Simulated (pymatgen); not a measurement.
# Reading strain from powder lines: Sr₃CrN₃

Sr₃CrN₃ (space group P6₃/m, No. 176), with a = 7.787 Å and c = 5.230 Å (computed by DFT). Kinematic patterns for X-rays of 0.6887 Å, computed for this cell and for copies with all axes scaled by −2.0 % and +2.0 %.

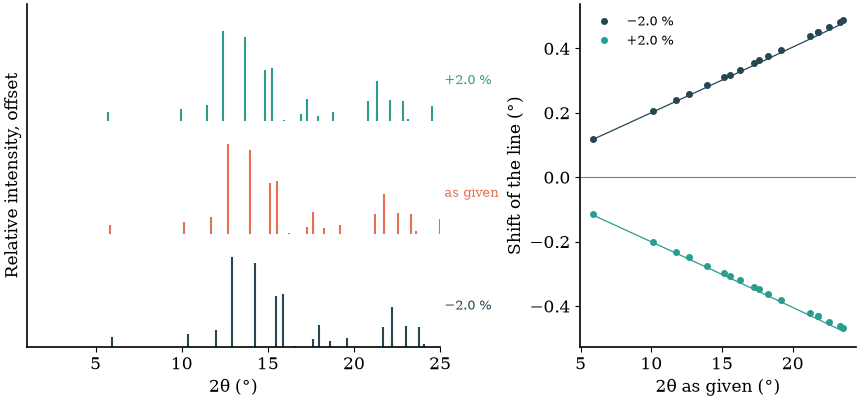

When every axis shrinks by 2.0 %, (100) at 5.85° moves by 0.12° and (400) at 23.57° by 0.49°. Differentiating Bragg's law gives Δ(2θ) = −2 tan θ · Δd/d (the curves on the right), so the same strain shifts lines at high angles most. That's why lattice constants are best taken from them.

What the underlying runs cost (pymatgen, X-ray powder pattern, Sr3CrN3): 3 runs, 1.5 s each, on 1 thread of Arm Neoverse V1, shared host.
